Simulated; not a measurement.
CHOSe (charge +1): geometry relaxation

System: CHOSe, charge +1.
Method: RKS PBE-D4/def2-SVP.

Figures and captions count atoms from 1; the log counts them from 0 in places.

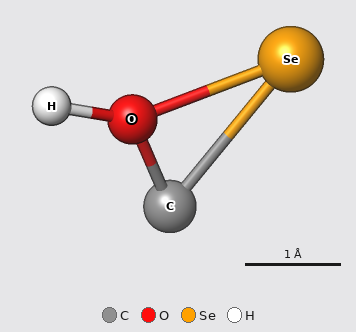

*The structure as given in the input (ball-and-stick view, seen at a tilt).*

### Input file
```yaml
crystal:
  periodic: [false, false, false]
  atoms:
    - {symbol: C, position_ang: [-0.833291, -0.632218, 0.213765]}
    - {symbol: O, position_ang: [-0.069561, 0.262712, -0.147006]}
    - {symbol: Se, position_ang: [1.163193, -0.837249, 0.600245]}
    - {symbol: H, position_ang: [-0.238625, 1.099346, -0.607832]}
basis:
  gaussian: {orbitals: def2-SVP}
total_charge: 1
hamiltonian: {xc: pbe, dispersion: d4}
relax: {f_tol: 0.03, max_steps: 250}
```

Launched with:
```bash
dft run in.yaml --threads 2 --pin off --events-out ev --progress --plain --max-ram 4352MiB
```

### The program's output
```
Functional definition: PBE
  name "PBE"
  cite "Perdew, Burke & Ernzerhof, Phys. Rev. Lett. 77, 3865 (1996) doi:10.1103/PhysRevLett.77.3865"
  parent pbe
  parameter kappa = 0.804
  parameter beta = 0.06672455060314922
  exchange = pbe_x(kappa = kappa, mu = beta*pi^2/3)
  correlation = pbe_c(beta = beta)
705 factors; their error is unknown
mean field evaluation 1: about -68372.1314 eV, gradient 1.2e2 eV
mean field evaluation 2: about -68100.9027 eV, gradient 3.0e2 eV
mean field evaluation 4: about -68364.9723 eV, gradient 1.1e2 eV
mean field evaluation 8: about -68412.0217 eV, gradient 1.4e0 eV
mean field evaluation 16: about -68411.9177 eV, gradient 2.5e-3 eV
mean field -68411.91773156 eV, -2514.0916053716 hartree, gradient 3.2e-5 eV, S^2 0.000000; 0 other end points of the search recorded, 0 dependent functions left out
the calculation of the forces begins
reference -68411.91775375 eV, -2514.0916061868 hartree; 24, 24 occupied and 41, 41 virtual orbitals, 705 factors
relax step   1: F+E_penalty+E_count = -68411.97639113 eV  Δ(F+E_penalty+E_count) = +0.000e0 eV  max|allowed force component| = 5.718e0 eV/Å  Δτ_max = 0.0000 Å  (31 SCF iters, accepted)
these checks for a lower state are left out or cut short: starts, cluster_reference, orbital_swaps, neighbouring_geometries, increment
705 factors; their error is unknown
mean field -68412.55551397 eV, -2514.1150434429 hartree, gradient 1.6e-5 eV, S^2 0.000000; 0 other end points of the search recorded, 0 dependent functions left out
the calculation of the forces begins
reference -68412.55553586 eV, -2514.1150442473 hartree; 24, 24 occupied and 41, 41 virtual orbitals, 705 factors
relax step   2: F+E_penalty+E_count = -68412.61374726 eV  Δ(F+E_penalty+E_count) = -6.374e-1 eV  max|allowed force component| = 2.917e0 eV/Å  Δτ_max = 0.0773 Å  (36 SCF iters, accepted)
these checks for a lower state are left out or cut short: starts, cluster_reference, orbital_swaps, neighbouring_geometries, increment
705 factors; their error is unknown
mean field evaluation 32: about -68412.9357 eV, gradient 5.0e-1 eV
mean field -68412.82793198 eV, -2514.1250546199 hartree, gradient 1.8e-5 eV, S^2 0.000000; 0 other end points of the search recorded, 0 dependent functions left out
the calculation of the forces begins
reference -68412.82795388 eV, -2514.1250554249 hartree; 24, 24 occupied and 41, 41 virtual orbitals, 705 factors
relax step   3: F+E_penalty+E_count = -68412.88563456 eV  Δ(F+E_penalty+E_count) = -2.719e-1 eV  max|allowed force component| = 4.929e-1 eV/Å  Δτ_max = 0.1097 Å  (35 SCF iters, accepted)
these checks for a lower state are left out or cut short: starts, cluster_reference, orbital_swaps, neighbouring_geometries, increment
705 factors; their error is unknown
mean field -68412.83846754 eV, -2514.1254417947 hartree, gradient 1.3e-5 eV, S^2 0.000000; 0 other end points of the search recorded, 0 dependent functions left out
the calculation of the forces begins
reference -68412.83848943 eV, -2514.1254425993 hartree; 24, 24 occupied and 41, 41 virtual orbitals, 705 factors
relax step   4: F+E_penalty+E_count = -68412.89613921 eV  Δ(F+E_penalty+E_count) = -1.050e-2 eV  max|allowed force component| = 2.751e-1 eV/Å  Δτ_max = 0.0128 Å  (30 SCF iters, accepted)
these checks for a lower state are left out or cut short: starts, cluster_reference, orbital_swaps, neighbouring_geometries, increment
705 factors; their error is unknown
mean field -68412.84435677 eV, -2514.1256582200 hartree, gradient 9.6e-6 eV, S^2 0.000000; 0 other end points of the search recorded, 0 dependent functions left out
the calculation of the forces begins
reference -68412.84437866 eV, -2514.1256590243 hartree; 24, 24 occupied and 41, 41 virtual orbitals, 705 factors
relax step   5: F+E_penalty+E_count = -68412.90194339 eV  Δ(F+E_penalty+E_count) = -5.804e-3 eV  max|allowed force component| = 1.038e-1 eV/Å  Δτ_max = 0.0207 Å  (31 SCF iters, accepted)
these checks for a lower state are left out or cut short: starts, cluster_reference, orbital_swaps, neighbouring_geometries, increment
705 factors; their error is unknown
mean field -68412.84504160 eV, -2514.1256833868 hartree, gradient 2.4e-5 eV, S^2 0.000000; 0 other end points of the search recorded, 0 dependent functions left out
the calculation of the forces begins
reference -68412.84506348 eV, -2514.1256841912 hartree; 24, 24 occupied and 41, 41 virtual orbitals, 705 factors
relax step   6: F+E_penalty+E_count = -68412.90259192 eV  Δ(F+E_penalty+E_count) = -6.485e-4 eV  max|allowed force component| = 5.810e-2 eV/Å  Δτ_max = 0.0076 Å  (32 SCF iters, accepted)
these checks for a lower state are left out or cut short: starts, cluster_reference, orbital_swaps, neighbouring_geometries, increment
705 factors; their error is unknown
mean field evaluation 64: about -68412.9554 eV, gradient 3.4e-1 eV
mean field -68412.84521680 eV, -2514.1256898254 hartree, gradient 2.3e-5 eV, S^2 0.000000; 0 other end points of the search recorded, 0 dependent functions left out
the calculation of the forces begins
reference -68412.84523869 eV, -2514.1256906297 hartree; 24, 24 occupied and 41, 41 virtual orbitals, 705 factors
relax step   7: F+E_penalty+E_count = -68412.90276370 eV  Δ(F+E_penalty+E_count) = -1.718e-4 eV  max|allowed force component| = 7.402e-2 eV/Å  Δτ_max = 0.0039 Å  (31 SCF iters, accepted)
these checks for a lower state are left out or cut short: starts, cluster_reference, orbital_swaps, neighbouring_geometries, increment
705 factors; their error is unknown
mean field -68412.84538189 eV, -2514.1256958922 hartree, gradient 2.4e-5 eV, S^2 0.000000; 0 other end points of the search recorded, 0 dependent functions left out
the calculation of the forces begins
reference -68412.84540377 eV, -2514.1256966963 hartree; 24, 24 occupied and 41, 41 virtual orbitals, 705 factors
relax step   8: F+E_penalty+E_count = -68412.90291263 eV  Δ(F+E_penalty+E_count) = -1.489e-4 eV  max|allowed force component| = 8.133e-3 eV/Å  Δτ_max = 0.0046 Å  (31 SCF iters, accepted)
705 factors; their error is unknown
mean field evaluation 96: about -68412.9564 eV, gradient 7.3e-3 eV
```

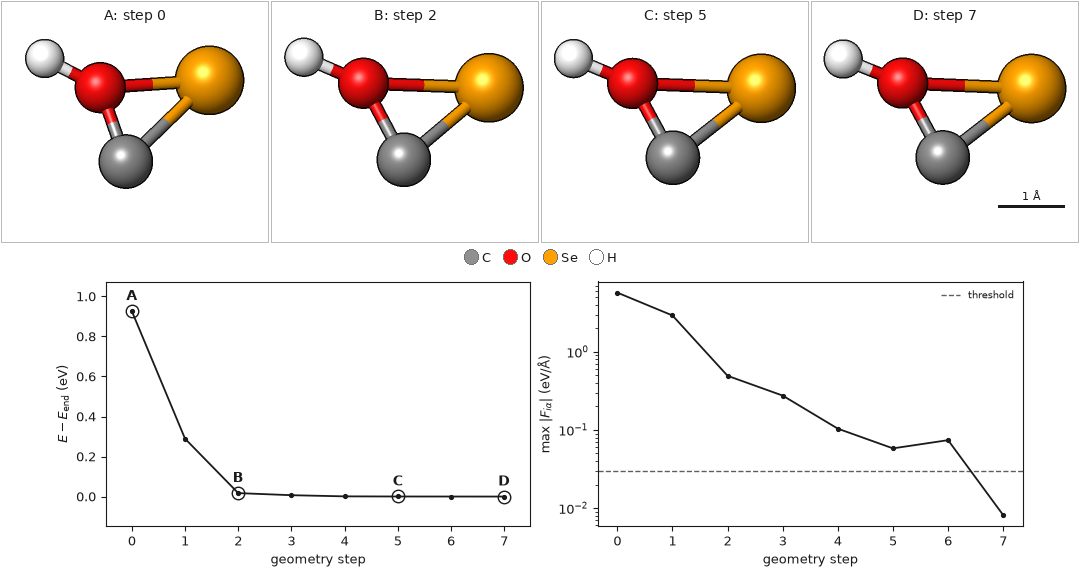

*Frames of the relaxation (ball-and-stick view, seen at a tilt) above the curves, on which the letters mark them (the first geometry is step 0 here and step 1 in the log).*

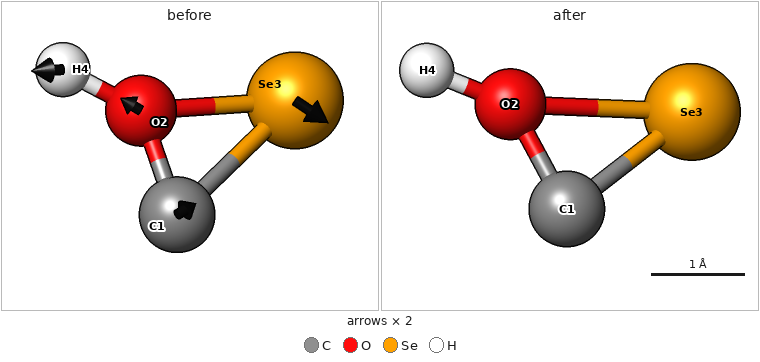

*Before (left) and after (right) the relaxation, at one scale (ball-and-stick view, seen at a tilt). The black arrows give the displacements, magnified 2 times.*

The largest move after the best rigid fit is that of Se3, 0.22 Å. By element the largest moves are Se 0.22 Å, H 0.19 Å, C 0.14 Å, O 0.14 Å. Among the contacts that change: O2–Se3 1.813 → 2.105 Å, C1–O2 1.231 → 1.307 Å, C1–Se3 2.044 → 1.968 Å, O2–H4 0.970 → 1.002 Å. Among the angles that change: C1–O2–Se3 81.9° → 65.7°, O2–C1–Se3 61.5° → 77.1°, Se3–O2–H4 146.9° → 159.3°. Over 7 geometry steps the energy falls by 0.927 eV. The largest force component goes from 5.7 to 0.0081 eV/Å. (Atoms are counted from 1 in the order of the input.)

```
mean field -68412.84538189 eV, -2514.1256958922 hartree, gradient 2.3e-5 eV, S^2 0.000000; 2 other end points of the search recorded, 0 dependent functions left out
the calculation of the forces begins
reference -68412.84540377 eV, -2514.1256966963 hartree; 24, 24 occupied and 41, 41 virtual orbitals, 705 factors
Total energy: -68412.90293452 eV, -2514.1278109123 hartree
Atom 0 at    -0.705575    -0.670654     0.251720 Å, force    -0.002966    -0.004732     0.002057 eV/Å
Atom 1 at    -0.083392     0.381612    -0.211074 Å, force    -0.001070     0.008133    -0.004399 eV/Å
Atom 2 at     1.174027    -1.035711     0.705465 Å, force     0.002919    -0.002588     0.001761 eV/Å
Atom 3 at    -0.363343     1.217344    -0.686939 Å, force     0.001117    -0.000813     0.000581 eV/Å
Dipole moment:    -0.221395     0.603109    -0.346123 e Å
```

### Trajectory as extended XYZ (Å, eV, eV/Å), 8 frames, from step=1 to step=8
```
4
Properties=species:S:1:pos:R:3:forces:R:3 step=1 energy=-68411.97639
C    -0.8333   -0.6322    0.2138   -1.8465  -4.2368   1.9555
O    -0.0696    0.2627   -0.1470   -0.0208   5.7182  -2.9909
Se    1.1632   -0.8372    0.6002    2.1027  -3.0985   1.9133
H    -0.2386    1.0993   -0.6078   -0.2353   1.6170  -0.8779
4
Properties=species:S:1:pos:R:3:forces:R:3 step=2 energy=-68412.61375
C    -0.8072   -0.6677    0.2359    0.1338  -1.7529   0.9347
O    -0.0726    0.3046   -0.1693   -0.5005   2.9172  -1.5944
Se    1.1747   -0.9029    0.6361    0.4073  -1.5042   0.8430
H    -0.2732    1.1585   -0.6436   -0.0406   0.3399  -0.1833
4
Properties=species:S:1:pos:R:3:forces:R:3 step=3 energy=-68412.88563
C    -0.7248   -0.7027    0.2658    0.2343   0.4929  -0.2247
O    -0.0784    0.3711   -0.2049   -0.4817   0.0175  -0.0765
Se    1.1591   -1.0000    0.6847    0.1457  -0.1183   0.0822
H    -0.3342    1.2242   -0.6864    0.1017  -0.3921   0.2191
4
Properties=species:S:1:pos:R:3:forces:R:3 step=4 energy=-68412.89614
C    -0.7246   -0.6914    0.2599    0.2459   0.2751  -0.1093
O    -0.0833    0.3723   -0.2062   -0.2494  -0.0991   0.0169
Se    1.1670   -1.0060    0.6890    0.0044  -0.0909   0.0481
H    -0.3373    1.2177   -0.6835   -0.0009  -0.0851   0.0443
4
Properties=species:S:1:pos:R:3:forces:R:3 step=5 energy=-68412.90194
C    -0.7128   -0.6778    0.2545    0.0463   0.0347  -0.0116
O    -0.0887    0.3776   -0.2097    0.0331  -0.1038   0.0589
Se    1.1728   -1.0233    0.6988   -0.0132  -0.0304   0.0140
H    -0.3496    1.2162   -0.6844   -0.0662   0.0996  -0.0613
4
Properties=species:S:1:pos:R:3:forces:R:3 step=6 energy=-68412.90259
C    -0.7080   -0.6748    0.2536   -0.0195  -0.0046  -0.0003
O    -0.0889    0.3793   -0.2107    0.0581  -0.0160   0.0165
Se    1.1737   -1.0300    0.7024    0.0041  -0.0120   0.0068
H    -0.3552    1.2181   -0.6862   -0.0427   0.0326  -0.0230
4
Properties=species:S:1:pos:R:3:forces:R:3 step=7 energy=-68412.90276
C    -0.7079   -0.6729    0.2526    0.0228   0.0202  -0.0073
O    -0.0854    0.3808   -0.2109    0.0186  -0.0740   0.0413
Se    1.1739   -1.0320    0.7035   -0.0101  -0.0056   0.0015
H    -0.3589    1.2167   -0.6860   -0.0312   0.0595  -0.0354
4
Properties=species:S:1:pos:R:3:forces:R:3 step=8 energy=-68412.90291
C    -0.7056   -0.6707    0.2517   -0.0030  -0.0047   0.0021
O    -0.0834    0.3816   -0.2111   -0.0011   0.0081  -0.0044
Se    1.1740   -1.0357    0.7055    0.0029  -0.0026   0.0018
H    -0.3633    1.2173   -0.6869    0.0011  -0.0008   0.0006
```

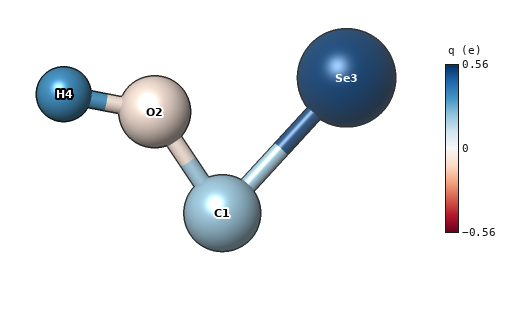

*Mulliken charges, as the colour of each atom (ball-and-stick view, seen at a tilt; atoms are numbered from 1 in the order of the input).*

By element: C +0.20, O −0.07, Se +0.53 and H +0.34 e.

### Key numbers

| quantity | value |
| --- | --- |
| outcome | converged |
| total energy | −68412.9029 eV |
| mean-field energy | −68412.8454 eV |
| dispersion energy | −0.0575 eV |
| SCF solution under orbital rotations | stable |
| largest force (length of the vector) at the end | 0.009 eV/Å |
| hardware | 2 threads of Intel Xeon, 31 GiB of memory available, shared host |
| wall time | 4.8 s (CPU time 8.7 s) |
| peak memory | 0.15 GiB |
